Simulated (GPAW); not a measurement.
# Ga2S3 (Cc): changed settings of a GW run in GPAW

A base run on Ga2S3 (Cc), then changed inputs.

Method: LDA and many-body steps on it, plane waves, in GPAW 26.7.0.

## 1. Set-up

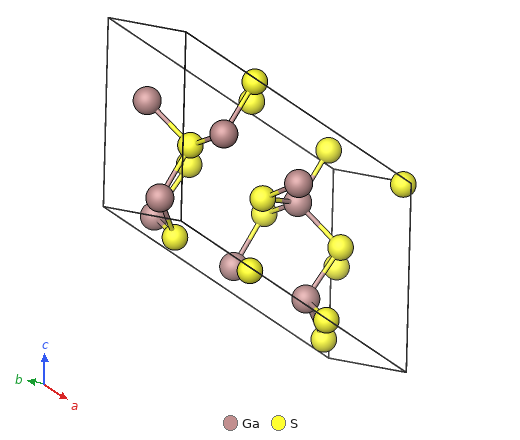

Start, viewed slightly off an axis; gallium pink, sulfur yellow. This picture shows the conventional cell, with its axes. Bonds to atoms that aren't drawn are left out. Some periodic images of atoms are drawn too.

Structure file:

```xyz
10
Lattice="5.5535 -3.1975 0.0000 5.5535 3.1975 0.0000 -3.6339 0.0000 6.0074" Properties=species:S:1:pos:R:3 pbc="T T T"
Ga    5.5668   -0.6245    0.7516
Ga    3.7498    0.6245    3.7554
Ga    1.8042   -0.4345    0.6944
Ga   -0.0127    0.4345    3.6981
S     1.9229   -2.6469    5.9101
S     3.7399    2.6469    2.9064
S     1.9353   -0.5915    3.0031
S     0.1184    0.5915    6.0068
S     7.4567    0.5372    0.0505
S     5.6397   -0.5372    3.0542
```

The cell and positions come from the Crystallography Open Database and are kept as given unless a step says otherwise.

## 2. Base

This step: GPAW 26.7.0; G0W0 on LDA, plane waves, PAW.

Now the one-shot GW correction: screening in the RPA, then the self-energy of the levels asked for.

File run.py:

```python
import json
import numpy as np
from gpaw.mpi import world
from gpaw.response.g0w0 import G0W0

gw = G0W0('full.gpw',
    filename='gw',
    kpts=[0],
    bands=(22, 26),
    ecut=65,
    nbands=253,
    integrate_gamma='WS',
    mpa={'npoles': 4, 'wrange': [0, 40], 'varpi': 20.0, 'eta0': 0.01, 'eta_rest': 1.0, 'alpha': 1})
gw.calculate()
res = {mode: {k: v for k, v in r.items() if k != 'sigma_eskwn'}
       for mode, r in gw.all_results.items()}

if world.rank == 0:
    with open('result.json', 'w') as f:
        json.dump(res, f, default=lambda x: x.tolist())
```

The run is started by

```bash
$ mpirun -n 8 gpaw python run.py
```

Numbers of over 12 decimals in the logs are rounded to 6 here.

The program printed:

```text
Using integrator: PointIntegrator
FrequencyGridDescriptor(from 0.000+0.010j to 40.000+20.000j eV, 8 points)
Nonperiodic BCs:  [False False False]
Using integrator: PointIntegrator
FrequencyGridDescriptor(from 0.000+0.010j to 40.000+20.000j eV, 8 points)
Nonperiodic BCs:  [False False False]
  ___  _ _ _
 |   || | | |
 | | || | | |
 |__ ||_____|
 |___|

BZ k-points: Symmetries present (total): 1

  [... matrices ...]
32 k-points: 4 x 4 x 2 Monkhorst-Pack grid + [1/8,1/8,1/4]
20 k-points in the irreducible part of the Brillouin zone
       k-points in crystal coordinates                weights
   0:     0.00000000    0.00000000    0.00000000          1/32
   1:     0.00000000    0.00000000    0.50000000          1/32
   2:     0.00000000    0.25000000    0.00000000          2/32
   3:     0.00000000    0.25000000    0.50000000          2/32
   4:     0.00000000    0.50000000    0.00000000          1/32
   5:     0.00000000    0.50000000    0.50000000          1/32
   6:     0.25000000   -0.25000000    0.00000000          2/32
   7:     0.25000000   -0.25000000    0.50000000          2/32
   8:     0.25000000    0.00000000    0.00000000          2/32
   9:     0.25000000    0.00000000    0.50000000          2/32
          ...
  19:     0.50000000    0.50000000    0.50000000          1/32

Distributing spins, k-points and bands (1 x 1 x 4) over 8 processes
Number of blocks: 1

Quasi particle states:
k-points (IBZ indices): [0]
Band range: (22, 26)
  [... matrices ...]
Computational parameters:
Plane wave cut-off: 65 eV
Number of bands: 253
Coulomb cutoff: None
Broadening: 0.1 eV

fxc modes: GW
Kernel: RPA
Using multipole approximation:
  Number of poles: 4
  Energy range: Re(E[-1]) = 1.470 Hartree
  Imaginary range: Im(E[-1]) = 0.735 Hartree
  Imaginary shift: Im(E[1]) = 0.037 Hartree
  Imaginary Origin shift: Im(E[0])= 0.000 Hartree
Summing all q:

Calculating screened Coulomb potential
No Coulomb truncation
FrequencyGridDescriptor(from 0.000+0.010j to 40.000+20.000j eV, 8 points)
Removing empty qpoint cache files...

Calculating chi0 body with:
    Ground state adapter containing:
    Number of spins: 1
    Number of kpoints: 32
    Number of irreducible kpoints: 20
    Number of completely occupied states: 24
    Number of partially occupied states: 24
    Occupied states memory: 13.125 M / cpu

    Linear response parametrization:
    q_c: [0.0, 0.0, 0.0]
    Number of frequency points: 8
    Planewave cutoff: 65.0
    Number of bands: 253
    Number of planewaves: 265
    Broadening (eta): 1e-06
    comm.size: 8
    kncomm.size: 8
    blockcomm.size: 1

    Memory estimate of potentially large arrays:
        chi0_wGG: 8.572388 M / cpu
Integrating chi0 body.

Symmetries of q_c:
    Direct symmetries (Uq -> q): 1
    Indirect symmetries (TUq -> q): 1
In total 2 allowed symmetries.

  [... matrices ...]
20 groups of equivalent kpoints. 37.5% reduction.

Integral kind: response function
Integrating chi0 head and wings.

Symmetries of q_c:
    Direct symmetries (Uq -> q): 1
    Indirect symmetries (TUq -> q): 1
In total 2 allowed symmetries.

  [... matrices ...]
20 groups of equivalent kpoints. 37.5% reduction.

Integral kind: response function wings

Calculating chi0 body with:
    Ground state adapter containing:
    Number of spins: 1
    Number of kpoints: 32
    Number of irreducible kpoints: 20
    Number of completely occupied states: 24
    Number of partially occupied states: 24
    Occupied states memory: 13.125 M / cpu

    Linear response parametrization:
[... the further q-points ...]

Results:
f:      Occupation numbers
eps:     KS-eigenvalues [eV]
vxc:     KS vxc [eV]
exx:     Exact exchange [eV]
sigma:   Self-energies [eV]
dsigma:  Self-energy derivatives
Z:       Renormalization factors
qp:      QP-energies [eV]

k-point 0 (0): (0.000, 0.000, 0.000)                GW
band       f     eps     vxc     exx   sigma  dsigma       Z      qp
                                                                   GW
  22   1.000   3.353 -15.852 -18.437   2.199  -0.322   0.757   3.060
  23   1.000   3.888 -15.569 -18.304   2.314  -0.329   0.753   3.571
  24   0.000   5.583 -15.075 -10.464  -3.071  -0.265   0.791   6.801
  25   0.000   6.113 -14.390  -9.709  -3.146  -0.267   0.789   7.324
```

Run time: 9.3 min. Hardware: 8 MPI ranks of Arm Neoverse V1, shared host; peak memory 4 GiB.

This step gave:

```yaml
g0w0_gap_on_the_points_computed: 3.230 eV
least_direct_g0w0_gap_on_the_computed_points: 3.230 eV
z_at_the_valence_top: 0.7526
z_at_the_conduction_bottom: 0.7906
starting_gap_on_the_mesh: 1.695 eV
k_of_the_valence_top: 0, 0, 0
k_of_the_conduction_bottom: 0, 0, 0
```

The gap on the mesh goes from 1.69 eV to 3.23 eV, a correction of +1.54 eV.

## 3. Number of poles

Edit run.py of step 2 so:

```diff
@@ -12,3 +12,3 @@
     integrate_gamma='WS',
-    mpa={'npoles': 4, 'wrange': [0, 40], 'varpi': 20.0, 'eta0': 0.01, 'eta_rest': 1.0, 'alpha': 1})
+    mpa={'npoles': 2, 'wrange': [0, 60], 'varpi': 20.0, 'eta0': 0.01, 'eta_rest': 1.0, 'alpha': 1})
 gw.calculate()
```

The run is started by

```bash
$ mpirun -n 8 gpaw python run.py
```

The program printed:

```text
Using integrator: PointIntegrator
FrequencyGridDescriptor(from 0.000+0.010j to 60.000+20.000j eV, 4 points)
Nonperiodic BCs:  [False False False]
Using integrator: PointIntegrator
FrequencyGridDescriptor(from 0.000+0.010j to 60.000+20.000j eV, 4 points)
Nonperiodic BCs:  [False False False]
  ___  _ _ _
 |   || | | |
 | | || | | |
 |__ ||_____|
 |___|

BZ k-points: Symmetries present (total): 1

  [... matrices ...]
32 k-points: 4 x 4 x 2 Monkhorst-Pack grid + [1/8,1/8,1/4]
20 k-points in the irreducible part of the Brillouin zone
       k-points in crystal coordinates                weights
   0:     0.00000000    0.00000000    0.00000000          1/32
   1:     0.00000000    0.00000000    0.50000000          1/32
   2:     0.00000000    0.25000000    0.00000000          2/32
[...]
9:     0.25000000    0.00000000    0.50000000          2/32
          ...
  19:     0.50000000    0.50000000    0.50000000          1/32

Distributing spins, k-points and bands (1 x 1 x 4) over 8 processes
Number of blocks: 1

Quasi particle states:
k-points (IBZ indices): [0]
Band range: (22, 26)
  [... matrices ...]
Computational parameters:
Plane wave cut-off: 65 eV
Number of bands: 253
Coulomb cutoff: None
Broadening: 0.1 eV

fxc modes: GW
Kernel: RPA
Using multipole approximation:
  Number of poles: 2
  Energy range: Re(E[-1]) = 2.205 Hartree
  Imaginary range: Im(E[-1]) = 0.735 Hartree
  Imaginary shift: Im(E[1]) = 0.037 Hartree
  Imaginary Origin shift: Im(E[0])= 0.000 Hartree
Summing all q:

Calculating screened Coulomb potential
No Coulomb truncation
FrequencyGridDescriptor(from 0.000+0.010j to 60.000+20.000j eV, 4 points)
Removing empty qpoint cache files...

Calculating chi0 body with:
    Ground state adapter containing:
    Number of spins: 1
    Number of kpoints: 32
    Number of irreducible kpoints: 20
    Number of completely occupied states: 24
    Number of partially occupied states: 24
    Occupied states memory: 13.125 M / cpu

    Linear response parametrization:
    q_c: [0.0, 0.0, 0.0]
    Number of frequency points: 4
    Planewave cutoff: 65.0
    Number of bands: 253
    Number of planewaves: 265
    Broadening (eta): 1e-06
    comm.size: 8
    kncomm.size: 8
    blockcomm.size: 1

    Memory estimate of potentially large arrays:
        chi0_wGG: 4.286194 M / cpu
Integrating chi0 body.

Symmetries of q_c:
    Direct symmetries (Uq -> q): 1
    Indirect symmetries (TUq -> q): 1
In total 2 allowed symmetries.

  [... matrices ...]
20 groups of equivalent kpoints. 37.5% reduction.

Integral kind: response function
Integrating chi0 head and wings.

Symmetries of q_c:
    Direct symmetries (Uq -> q): 1
    Indirect symmetries (TUq -> q): 1
In total 2 allowed symmetries.

  [... matrices ...]
20 groups of equivalent kpoints. 37.5% reduction.

Integral kind: response function wings

Calculating chi0 body with:
    Ground state adapter containing:
    Number of spins: 1
    Number of kpoints: 32
    Number of irreducible kpoints: 20
    Number of completely occupied states: 24
    Number of partially occupied states: 24
    Occupied states memory: 13.125 M / cpu

    Linear response parametrization:
[... the further q-points ...]

Results:
f:      Occupation numbers
eps:     KS-eigenvalues [eV]
vxc:     KS vxc [eV]
exx:     Exact exchange [eV]
sigma:   Self-energies [eV]
dsigma:  Self-energy derivatives
Z:       Renormalization factors
qp:      QP-energies [eV]

k-point 0 (0): (0.000, 0.000, 0.000)                GW
band       f     eps     vxc     exx   sigma  dsigma       Z      qp
                                                                   GW
  22   1.000   3.353 -15.852 -18.437   2.193  -0.293   0.773   3.049
  23   1.000   3.888 -15.569 -18.304   2.306  -0.297   0.771   3.558
  24   0.000   5.583 -15.075 -10.464  -3.088  -0.251   0.800   6.801
  25   0.000   6.113 -14.390  -9.709  -3.165  -0.251   0.799   7.323
```

It took 7.4 min on 8 MPI ranks; peak memory 3.9 GiB.

Numbers from this step:

```
G0W0 gap on the points computed              : 3.243 eV
least direct G0W0 gap on the computed points : 3.243 eV
Z at the valence top                         : 0.7707
Z at the conduction bottom                   : 0.7996
starting gap on the mesh                     : 1.695 eV
k of the valence top                         : 0, 0, 0
k of the conduction bottom                   : 0, 0, 0
```

Against G0W0 in GPAW (4×4×2 mesh, 253 bands, screening to 65 eV, multipole), the gap moves by +0.014 eV.

## 4. The runs together

Times are wall times on 8 MPI ranks of Arm Neoverse V1, shared host, good to a factor of about two.

```
            run   mesh  bands  screening cutoff (eV)  DFT gap (eV)  gap on the mesh (eV)  direct (eV)     time
           base  4×4×2    253                     65         1.695                 3.230        3.230  9.3 min
number of poles  4×4×2    253                     65         1.695                 3.243        3.243  7.4 min
```

## 5. What came out

```
base            : 3.230 eV
number of poles : 3.243 eV
known limits    : not at the basis limit; no spin-orbit coupling; coarse k mesh
```

What this shows: Number of poles: +0.014 eV against base. Bands and cutoff are finite, so the gap is not at the basis limit. The miss can reach some tenths of an eV and take either sign; the mesh is an error of its own. These stock PAW sets were not made for GW; the filled d or f shell of Ga lies in the frozen core, which bears on start and correction. In the G0W0 runs levels were corrected at 1 k point alone, so a gap called «on the mesh» is the least over those, and an edge elsewhere would be missed. The 4×4×2 mesh is coarse for this cell, which bears on the long-range parts of exchange and screening. The many-body steps are scalar-relativistic: spin-orbit coupling is not in them.

[Paths, hosts, dates, memory and timing lines, banners, echoed tables and standing remarks are left out of the program output.]

[Logs are printed without paths, hosts, clocks, repeated set-up lines and the standing remarks that a program may print on its own settings, such as how far it seeks lower states.]

[Runs of the session that timed out or met a known fault of the program may be left out.]

[Hosts, paths, dates, database ids (printed as entryN), source tags and the programs' standing remarks are cut or masked in the printed files.]
